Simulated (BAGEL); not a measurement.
**C3H2N2 (malononitrile) at PBE0/cc-pVDZ (density fitting with cc-pvqz-jkfit)**

Aim: the energy change on altering one bond length of C3H2N2 (malononitrile) at PBE0/cc-pVDZ (density fitting with cc-pvqz-jkfit), from 2 runs. 

The results are computed with BAGEL 1.2.2.

1 further run of the same task is left out (set aside as unsound or not needed).

**Experimental background.**

NIST CCCBDB quotes, for the gas: dipole moment 3.73 D.

The runs below are set against these values where they give the same quantity.

## (1) Starting point

C3H2N2: 7 atoms, total charge 0, spin state singlet. As SMILES, `N#CCC#N`. The coordinates come from a PBE0-D4/def2-TZVP relaxation.

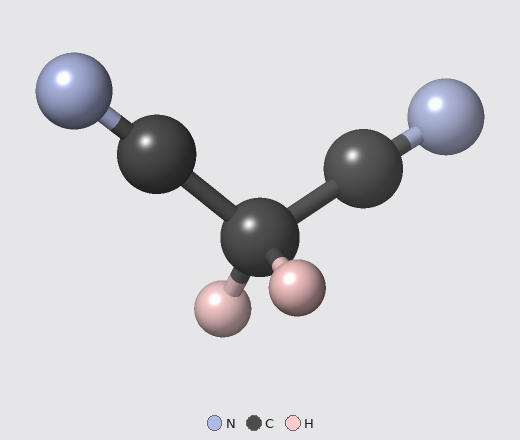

Viewed from a chosen angle; nitrogen light blue, carbon dark grey, hydrogen pink.

## (2) The energy at PBE0/cc-pVDZ (density fitting with cc-pvqz-jkfit)

File calc.json:

```json
{ "bagel" : [

{
  "title" : "molecule",
  "basis" : "cc-pvdz.json",
  "df_basis" : "cc-pvqz-jkfit",
  "angstrom" : true,
  "geometry" : [
    { "atom" : "N", "xyz" : [   -0.585650,   -2.221530,    0.657900 ] },
    { "atom" : "C", "xyz" : [   -0.391150,   -1.105540,    0.475580 ] },
    { "atom" : "C", "xyz" : [   -0.162590,    0.319800,    0.272420 ] },
    { "atom" : "C", "xyz" : [    0.648110,    0.600020,   -0.906290 ] },
    { "atom" : "N", "xyz" : [    1.284310,    0.847250,   -1.828590 ] },
    { "atom" : "H", "xyz" : [    0.334090,    0.732850,    1.155760 ] },
    { "atom" : "H", "xyz" : [   -1.127130,    0.827150,    0.173200 ] }
  ]
},
{
  "title" : "ks",
  "xc_func" : "pbe0"
},
{
  "title" : "print",
  "file" : "orbitals.molden",
  "orbitals" : true
}

]}
```

The basis set cc-pVDZ is read from a file made from the Basis Set Exchange's data (not shown).

The run is started by

```
$ BAGEL_NUM_THREADS=1 BAGEL calc.json > calc.out
```

What it wrote:

```text
* using 1 threads per process

  ===============================================================
  ===============================================================

  *** Geometry ***

  { "atom" : "N", "xyz" : [     -1.106718,     -4.198083,      1.243251 ] },
  { "atom" : "C", "xyz" : [     -0.739166,     -2.089168,      0.898716 ] },
  { "atom" : "C", "xyz" : [     -0.307251,      0.604334,      0.514799 ] },
  { "atom" : "C", "xyz" : [      1.224750,      1.133873,     -1.712640 ] },
  { "atom" : "N", "xyz" : [      2.426994,      1.601070,     -3.455534 ] },
  { "atom" : "H", "xyz" : [      0.631339,      1.384886,      2.184070 ] },
  { "atom" : "H", "xyz" : [     -2.129967,      1.563087,      0.327301 ] },

  Number of auxiliary basis functions:      632

  Since a DF basis is specified, we compute 2- and 3-index integrals:
    o Being stored without compression. Storage requirement is 0.032 GB

  Number of basis functions:       80
  Number of electrons      :       34

    * METHOD: MOLECULE                             0.39

  *** Kohn-Sham DFT ***

    * Removing 12634 points whose weight is below 1.00e-10
    * Grid points: 91708

  === Nuclear Repulsion ===
   125.4947724898

       - DIIS with orbital gradients will be used.

  === KS iteration (pbe0 / cc-pvdz.json) ===
      0       -197.66270015          0.12710289           0.27
      1       -198.07683940          0.16881267           0.26
      2       -190.75609884          0.18426324           0.26
      3       -224.05622901          0.04792848           0.26
      4       -224.49140170          0.02337864           0.26
      5       -224.61376546          0.01767647           0.26
      6       -224.64711439          0.01443322           0.26
      7       -224.72097120          0.00350450           0.26
      8       -224.72535611          0.00151115           0.26
      9       -224.72617495          0.00085286           0.26
     10       -224.72650217          0.00016356           0.26
     11       -224.72651214          0.00005916           0.26
     12       -224.72651345          0.00002848           0.26
     13       -224.72651377          0.00000825           0.26
     14       -224.72651379          0.00000164           0.26
     15       -224.72651379          0.00000160           0.26
     16       -224.72651379          0.00000053           0.26
     17       -224.72651379          0.00000020           0.26
     18       -224.72651379          0.00000005           0.26
     19       -224.72651379          0.00000002           0.26
     20       -224.72651379          0.00000001           0.26
    * SCF iteration converged.

    * Permanent dipole moment:
           (    0.519596,    -1.022046,    -0.870640) a.u.

    * METHOD: KS                                   6.00

    * METHOD: PRINT                                0.02

  ===============================================================
```

It took 6.6 s on 1 thread of Arm Neoverse V1, shared host; peak memory 0.35 GiB.

## (3) The distorted shape at the same level

File input.json:

```json
{ "bagel": [

{
  "title": "molecule",
  "basis": "cc-pvdz.json",
  "df_basis": "cc-pvqz-jkfit",
  "angstrom": true,
  "geometry": [
    { "atom": "N", "xyz": [      -0.991019,      -2.361647,       1.247282 ] },
    { "atom": "C", "xyz": [      -0.796519,      -1.245657,       1.064962 ] },
    { "atom": "C", "xyz": [      -0.567959,       0.179683,       0.861802 ] },
    { "atom": "C", "xyz": [       0.648110,       0.600020,      -0.906290 ] },
    { "atom": "N", "xyz": [       1.284310,       0.847250,      -1.828590 ] },
    { "atom": "H", "xyz": [      -0.071279,       0.592733,       1.745142 ] },
    { "atom": "H", "xyz": [      -1.532499,       0.687033,       0.762582 ] }
  ]
},

{ "title": "ks", "xc_func": "pbe0" },

{ "title": "print", "file": "orbitals.molden", "orbitals": true }

]}
```

The basis set cc-pVDZ is read from a file made from the Basis Set Exchange's data (not shown).

The run is started by

```
$ BAGEL_NUM_THREADS=1 BAGEL input.json > input.out
```

What it wrote:

```text
* using 1 threads per process

  ===============================================================
  ===============================================================

  *** Geometry ***

  { "atom" : "N", "xyz" : [     -1.872754,     -4.462866,      2.357021 ] },
  { "atom" : "C", "xyz" : [     -1.505203,     -2.353951,      2.012487 ] },
  { "atom" : "C", "xyz" : [     -1.073287,      0.339552,      1.628570 ] },
  { "atom" : "C", "xyz" : [      1.224750,      1.133873,     -1.712640 ] },
  { "atom" : "N", "xyz" : [      2.426994,      1.601070,     -3.455534 ] },
  { "atom" : "H", "xyz" : [     -0.134698,      1.120103,      3.297840 ] },
  { "atom" : "H", "xyz" : [     -2.896003,      1.298304,      1.441071 ] },

  Number of auxiliary basis functions:      632

  Since a DF basis is specified, we compute 2- and 3-index integrals:
    o Being stored without compression. Storage requirement is 0.032 GB

  Number of basis functions:       80
  Number of electrons      :       34

    * METHOD: MOLECULE                             0.39

  *** Kohn-Sham DFT ***

    * Removing 11538 points whose weight is below 1.00e-10
    * Grid points: 92804

  === Nuclear Repulsion ===
   113.7997893618

       - DIIS with orbital gradients will be used.

  === KS iteration (pbe0 / cc-pvdz.json) ===
      0       -192.44796168          0.11068959           0.27
      1       -152.39697786          0.09739339           0.27
      2       -170.75622809          0.16176399           0.26
      3       -183.30589666          0.11316005           0.26
      4       -194.72395390          0.08875789           0.26
      5       -205.38606398          0.10030264           0.26
      6       -204.59890148          0.10834361           0.26
      7       -140.34833368          0.09483652           0.26
      8       -194.70795790          0.09489313           0.26
      9       -196.38688543          0.08942809           0.26
[... 32 lines of this table left out ...]
     42       -224.61626867          0.00000009           0.27
     43       -224.61626867          0.00000002           0.27
     44       -224.61626867          0.00000002           0.26
     45       -224.61626867          0.00000000           0.27
    * SCF iteration converged.

    * Permanent dipole moment:
           (    0.779132,    -0.765502,    -1.232000) a.u.

    * METHOD: KS                                  12.70

    * METHOD: PRINT                                0.02

  ===============================================================
```

Run time: 14 s. Hardware: 1 thread of Arm Neoverse V1, shared host; peak memory 0.36 GiB.

## (4) What came out

Level: PBE0/cc-pVDZ (density fitting with cc-pvqz-jkfit).

| quantity | value |
| --- | --- |
| first shape: total energy | -224.72651 Eh |
| first shape: dipole moment | 3.66 D |
| first shape: HOMO energy | -9.89 eV |
| first shape: LUMO energy | -0.17 eV |
| first shape: HOMO–LUMO gap | 9.73 eV |
| distorted shape: total energy | -224.61627 Eh |
| distorted shape: dipole moment | 4.18 D |
| distorted shape: HOMO energy | -9.93 eV |
| distorted shape: LUMO energy | -3.96 eV |
| distorted shape: HOMO–LUMO gap | 5.97 eV |
| energy change with the C3–C4 bond stretched from 1.458 to 2.187 Å | 3.000 eV |

With the C3–C4 bond stretched from 1.458 to 2.187 Å the energy rises by 3.00 eV (69 kcal/mol). The first shape isn't relaxed at this level, so the change isn't measured from a minimum. The measured dipole moment is 3.73 D (NIST CCCBDB); the computed value is 0.07 D (1.9 %) too low.
